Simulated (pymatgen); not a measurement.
# The Debye–Waller factor in a powder pattern: NaTiO₂

NaTiO₂ in the trigonal space group R3̄m; a = 3.013 Å and c = 16.197 Å (computed by DFT). The lines were computed for Cu Kα radiation (1.5418 Å) by kinematic theory, once with the atoms at rest and then with B factors that average 0.87 Å², 1.73 Å² and 3.47 Å². Each pattern is scaled to its strongest line; the right panel compares each line with its height for atoms at rest, relative to the line at the lowest angle.

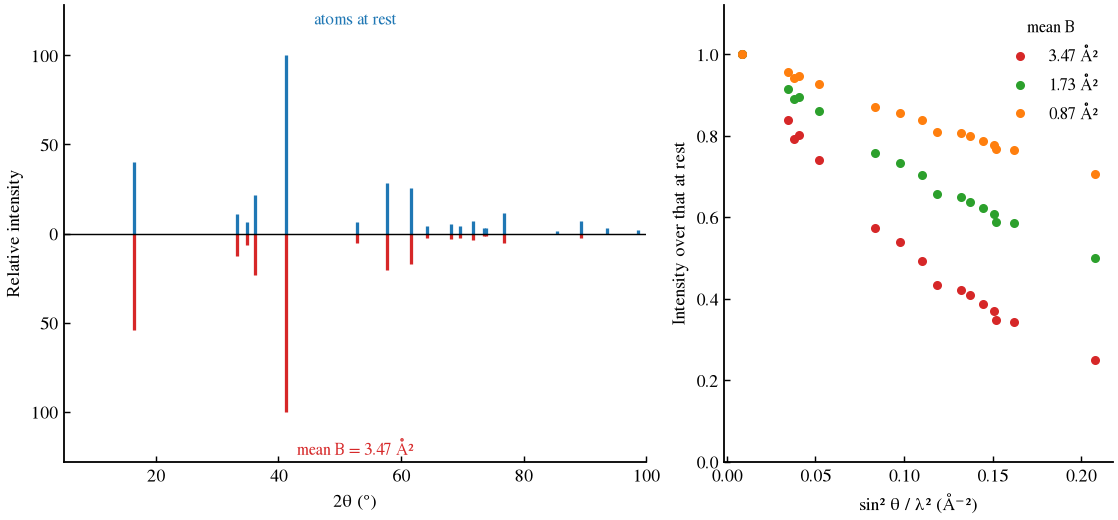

Thermal motion leaves every line where it is and weakens it by exp(−2B sin² θ/λ²), the more the higher the angle. (208) at 89.32°, the line at the highest angle that all runs share, keeps 25 % of its intensity when B averages 3.47 Å², measured against (003) at 16.42°. The formula with that mean B gives 25 %. The run says nothing on whether this crystal structure is the stable one.

What the underlying runs cost (pymatgen, X-ray powder pattern, NaTiO2): 4 runs, 1 to 1.1 s each, on 1 thread of AMD EPYC 9R45 (Zen 5), shared host.
